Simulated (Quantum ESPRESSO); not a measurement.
# Collinear magnetic orders of Fe3Ge with Quantum ESPRESSO, part 2 of 2

Wanted: the moments of Fe3Ge and the energy of each order that was tried.

Quantum ESPRESSO 7.5; PBE; plane waves with GBRV 1.5 PBE potentials, no spin-orbit coupling.

So far, absolute magnetization (μB): step 2 (start 1: ferro +++) 7.19.

### 4. Run 3 (antiferro q=(0,0,1/2) +−+−−+)

This order needs a doubled cell of 8 atoms.

The input, pw.in:

```
&CONTROL
  calculation = 'scf'
  prefix = 'pwscf'
  outdir = './tmp'
  pseudo_dir = './pseudo'
  disk_io = 'nowf'
/
&SYSTEM
  ibrav = 0
  celldm(1) = 8
  nat = 8
  ntyp = 3
  ecutwfc = 40
  ecutrho = 280
  nbnd = 77
  occupations = 'smearing'
  smearing = 'fd'
  degauss = 0.00367493
  nspin = 2
  starting_magnetization(1) = 0.175
  starting_magnetization(2) = -0.175
  starting_magnetization(3) = 0
/
&ELECTRONS
  conv_thr = 1.6d-08
  electron_maxstep = 150
  mixing_beta = 0.3
/
ATOMIC_SPECIES
Fe1    55.8450 fe_pbe_v1.5.uspp.F.UPF
Fe2    55.8450 fe_pbe_v1.5.uspp.F.UPF
Ge     72.6300 ge_pbe_v1.4.uspp.F.UPF
CELL_PARAMETERS alat
   0.8646679327313    0.0000000000000    0.0000000000000
   0.0000000000000    0.8646679327313    0.0000000000000
   0.0000000000000    0.0000000000000    1.7293358654626
ATOMIC_POSITIONS crystal
Fe1     0.0000000000    0.5000000000    0.2500000000
Fe2     0.0000000000    0.5000000000    0.7500000000
Fe1     0.5000000000    0.5000000000    0.0000000000
Fe2     0.5000000000    0.5000000000    0.5000000000
Fe2     0.5000000000    0.0000000000    0.2500000000
Fe1     0.5000000000    0.0000000000    0.7500000000
Ge      0.0000000000    0.0000000000    0.0000000000
Ge      0.0000000000    0.0000000000    0.5000000000
K_POINTS automatic
8 8 4 0 0 0
```

The run is started by

```bash
> OMP_NUM_THREADS=1 mpirun -n 2 pw.x -nk 2 -in pw.in > pw.out
```

The program printed:

```text
     [... lines left out ...]
Program PWSCF v.7.5 starts
     [... lines left out ...]
     number of atoms/cell      =            8
     [... lines left out ...]
     number of electrons       =       124.00
     number of Kohn-Sham states=           77
     kinetic-energy cutoff     =      40.0000  Ry
     charge density cutoff     =     280.0000  Ry
     scf convergence threshold =      1.6E-08
     [... lines left out ...]
      8 Sym. Ops. (no inversion) found
     [... lines left out ...]
     number of k points=    45  Fermi-Dirac smearing, width (Ry)=  0.0037
     [... lines left out ...]
     iteration # 22     ecut=    40.00 Ry     beta= 0.30
     [... lines left out ...]
     Magnetic moment per site  (integrated on atomic sphere of radius R)
     atom   1 (R=0.252)  charge= 14.6752  magn=  2.0748
     atom   2 (R=0.252)  charge= 14.6752  magn= -2.0742
     atom   3 (R=0.252)  charge= 14.6677  magn=  2.1570
     atom   4 (R=0.252)  charge= 14.6686  magn= -2.1571
     atom   5 (R=0.252)  charge= 14.6752  magn= -2.0742
     atom   6 (R=0.252)  charge= 14.6752  magn=  2.0748
     atom   7 (R=0.252)  charge= 12.2127  magn= -0.0166
     atom   8 (R=0.252)  charge= 12.2136  magn=  0.0166
     [... lines left out ...]
     the Fermi energy is    17.4015 ev
!    total energy              =   -1929.34571295 Ry
     estimated scf accuracy    <       0.00000001 Ry
     smearing contrib. (-TS)   =      -0.00620270 Ry
     [... lines left out ...]
     total magnetization       =     0.00 Bohr mag/cell
     absolute magnetization    =    13.11 Bohr mag/cell
     convergence has been achieved in  22 iterations
```

It took 3.5 min on 2 MPI ranks of Intel Xeon 6975P-C (Granite Rapids), shared host; peak memory 0.65 GiB.

Spin moment in the atom's sphere by atom:

| atom | spin moment in the atom's sphere (μB) |
| --- | --- |
| Fe1 | 2.07 |
| Fe2 | -2.07 |
| Fe3 | 2.16 |
| Fe4 | -2.16 |
| Fe5 | -2.07 |
| Fe6 | 2.07 |
| Ge7 | -0.02 |
| Ge8 | 0.02 |

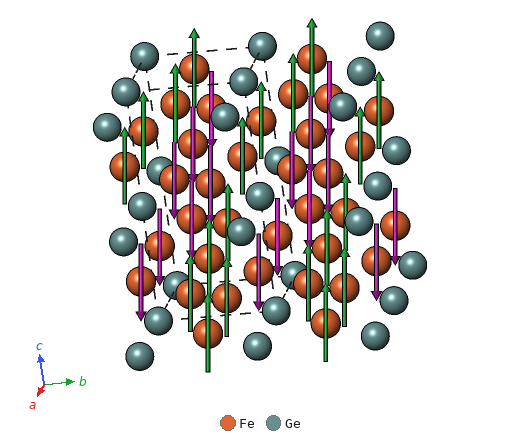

Spin moment in the atom's sphere as arrows, the longest 2.16 μB. Up and down stand for the sign. Arrows give size and sign along the axis of quantisation, drawn up and down the page. The two directions have two colours. 2×2×1 cells are drawn. Some periodic images of atoms are drawn too.

Numbers from this step:

```yaml
smearing_term_ts: 0.08439 eV
magnetization: 0 μB
absolute_magnetization: 13.11 μB
final_state: antiferromagnetic
```

### 5. Start 4: antiferro q=(1/2,1/2,1/2) +−+−+−

This order needs a doubled cell of 8 atoms.

The input, pw.in:

```
&CONTROL
  calculation = 'scf'
  prefix = 'pwscf'
  outdir = './tmp'
  pseudo_dir = './pseudo'
  disk_io = 'nowf'
/
&SYSTEM
  ibrav = 0
  celldm(1) = 8
  nat = 8
  ntyp = 3
  ecutwfc = 40
  ecutrho = 280
  nbnd = 77
  occupations = 'smearing'
  smearing = 'fd'
  degauss = 0.00367493
  nspin = 2
  starting_magnetization(1) = 0.175
  starting_magnetization(2) = -0.175
  starting_magnetization(3) = 0
/
&ELECTRONS
  conv_thr = 1.6d-08
  electron_maxstep = 150
  mixing_beta = 0.3
/
ATOMIC_SPECIES
Fe1    55.8450 fe_pbe_v1.5.uspp.F.UPF
Fe2    55.8450 fe_pbe_v1.5.uspp.F.UPF
Ge     72.6300 ge_pbe_v1.4.uspp.F.UPF
CELL_PARAMETERS alat
   1.7293358654626    0.0000000000000    0.0000000000000
   0.8646679327313    0.8646679327313    0.0000000000000
   0.8646679327313    0.0000000000000    0.8646679327313
ATOMIC_POSITIONS crystal
Fe1     0.5000000000    0.5000000000    0.5000000000
Fe2     0.0000000000    0.5000000000    0.5000000000
Fe1     0.0000000000    0.5000000000    0.0000000000
Fe2     0.5000000000    0.5000000000    0.0000000000
Fe1     0.0000000000    0.0000000000    0.5000000000
Fe2     0.5000000000    0.0000000000    0.5000000000
Ge      0.0000000000    0.0000000000    0.0000000000
Ge      0.5000000000    0.0000000000    0.0000000000
K_POINTS automatic
4 8 8 0 0 0
```

The program printed:

```text
     [... lines left out ...]
Program PWSCF v.7.5 starts
     [... lines left out ...]
     number of atoms/cell      =            8
     [... lines left out ...]
     number of electrons       =       124.00
     number of Kohn-Sham states=           77
     kinetic-energy cutoff     =      40.0000  Ry
     charge density cutoff     =     280.0000  Ry
     scf convergence threshold =      1.6E-08
     [... lines left out ...]
     12 Sym. Ops., with inversion, found
     [... lines left out ...]
     number of k points=    35  Fermi-Dirac smearing, width (Ry)=  0.0037
     [... lines left out ...]
     iteration # 14     ecut=    40.00 Ry     beta= 0.30
     [... lines left out ...]
     Magnetic moment per site  (integrated on atomic sphere of radius R)
     atom   1 (R=0.252)  charge= 14.6692  magn=  2.1471
     atom   2 (R=0.252)  charge= 14.6691  magn= -2.1471
     atom   3 (R=0.252)  charge= 14.6691  magn=  2.1471
     atom   4 (R=0.252)  charge= 14.6692  magn= -2.1471
     atom   5 (R=0.252)  charge= 14.6691  magn=  2.1471
     atom   6 (R=0.252)  charge= 14.6692  magn= -2.1471
     atom   7 (R=0.252)  charge= 12.2185  magn= -0.0002
     atom   8 (R=0.252)  charge= 12.2186  magn=  0.0003
     [... lines left out ...]
     the Fermi energy is    17.2549 ev
!    total energy              =   -1929.36688112 Ry
     estimated scf accuracy    <       0.00000001 Ry
     smearing contrib. (-TS)   =      -0.00481277 Ry
     [... lines left out ...]
     total magnetization       =    -0.00 Bohr mag/cell
     absolute magnetization    =    13.45 Bohr mag/cell
     convergence has been achieved in  14 iterations
```

The job ended after 2.4 min (2 MPI ranks; peak memory 0.61 GiB; 4.7 min of CPU time).

This step gave:

* smearing term TS: 0.06548 eV
* magnetization: 0 μB
* absolute magnetization: 13.45 μB
* final state: antiferromagnetic
* largest moment: 2.147 μB

### 6. Run 5 (no spin polarisation)

The input, pw.in:

```
&CONTROL
  calculation = 'scf'
  prefix = 'pwscf'
  outdir = './tmp'
  pseudo_dir = './pseudo'
  disk_io = 'nowf'
/
&SYSTEM
  ibrav = 0
  celldm(1) = 8
  nat = 4
  ntyp = 2
  ecutwfc = 40
  ecutrho = 280
  nbnd = 41
  occupations = 'smearing'
  smearing = 'fd'
  degauss = 0.00367493
/
&ELECTRONS
  conv_thr = 8d-09
  electron_maxstep = 150
  mixing_beta = 0.3
/
ATOMIC_SPECIES
Fe     55.8450 fe_pbe_v1.5.uspp.F.UPF
Ge     72.6300 ge_pbe_v1.4.uspp.F.UPF
CELL_PARAMETERS alat
   0.8646679327313    0.0000000000000    0.0000000000000
   0.0000000000000    0.8646679327313    0.0000000000000
   0.0000000000000    0.0000000000000    0.8646679327313
ATOMIC_POSITIONS crystal
Fe      0.0000000000    0.5000000000    0.5000000000
Fe      0.5000000000    0.5000000000    0.0000000000
Fe      0.5000000000    0.0000000000    0.5000000000
Ge      0.0000000000    0.0000000000    0.0000000000
K_POINTS automatic
8 8 8 0 0 0
```

The program printed:

```text
     [... lines left out ...]
Program PWSCF v.7.5 starts
     [... lines left out ...]
     number of atoms/cell      =            4
     [... lines left out ...]
     number of electrons       =        62.00
     number of Kohn-Sham states=           41
     kinetic-energy cutoff     =      40.0000  Ry
     charge density cutoff     =     280.0000  Ry
     scf convergence threshold =      8.0E-09
     [... lines left out ...]
     48 Sym. Ops., with inversion, found
     [... lines left out ...]
     number of k points=    35  Fermi-Dirac smearing, width (Ry)=  0.0037
     [... lines left out ...]
     iteration # 11     ecut=    40.00 Ry     beta= 0.30
     [... lines left out ...]
     the Fermi energy is    16.9760 ev
!    total energy              =    -964.60911364 Ry
     estimated scf accuracy    <          5.3E-09 Ry
     smearing contrib. (-TS)   =      -0.00770252 Ry
     [... lines left out ...]
     convergence has been achieved in  11 iterations
```

It took 12 s on 2 MPI ranks; peak memory 0.18 GiB; 24 s of CPU time.

Numbers from this step:

```
smearing term TS : 0.1048 eV
final state      : non-magnetic (no spin polarisation)
```

### 7. Ranking

An order is kept where moments of 0.15 μB or more survive with the typed signs; meshes match where a doubled cell samples the same k points as the first cell.

Orders:

| start | final state | typed order kept | energy over the lowest (meV a seeded atom) | largest site moment (μB) | net moment (μB a cell of the first run) | mesh matched | CPU time (s) |
| --- | --- | --- | --- | --- | --- | --- | --- |
| ferro +++ | ferromagnetic | yes | 0 | 2.288 | 6.632 | yes | 50.06 |
| antiferro q=(0,1/2,1/2) +-+-+- | antiferromagnetic | yes | 147.2 | 2.217 | 0 | yes | 652.6 |
| antiferro q=(0,0,1/2) +-+--+ | antiferromagnetic | yes | 200.9 | 2.157 | 5.41e-4 | yes | 425.2 |
| antiferro q=(1/2,1/2,1/2) +-+-+- | antiferromagnetic | yes | 152.9 | 2.147 | 0 | yes | 282.3 |
| no spin polarisation | non-magnetic | - | 489.9 | 0 | 0 | yes | 24.07 |

### 8. What came out

```yaml
lowest_state_found: ferromagnetic (from ferro +++)
largest_site_moment: 2.29 μB
next_state_with_moments: antiferromagnetic, 147 meV a seeded atom higher
state_without_moments: 490 meV a seeded atom higher
```

In words: Only these 5 starts were compared; other wavevectors, canted and longer-period orders were not.

[Logs and program files are shortened in this print: banners, set-up blocks, solver, clock and traceback lines can be left out without a mark of their own.]

[Logs are printed without paths, hosts, clocks, repeated set-up lines and the standing remarks that a program may print on its own settings, such as how far it seeks lower states.]

[Hosts, paths, dates, database ids (printed as entryN), source tags and the programs' standing remarks are cut or masked in the printed files.]

[Where a cell is said to come from a database of computed structures, the database is the Materials Project.]
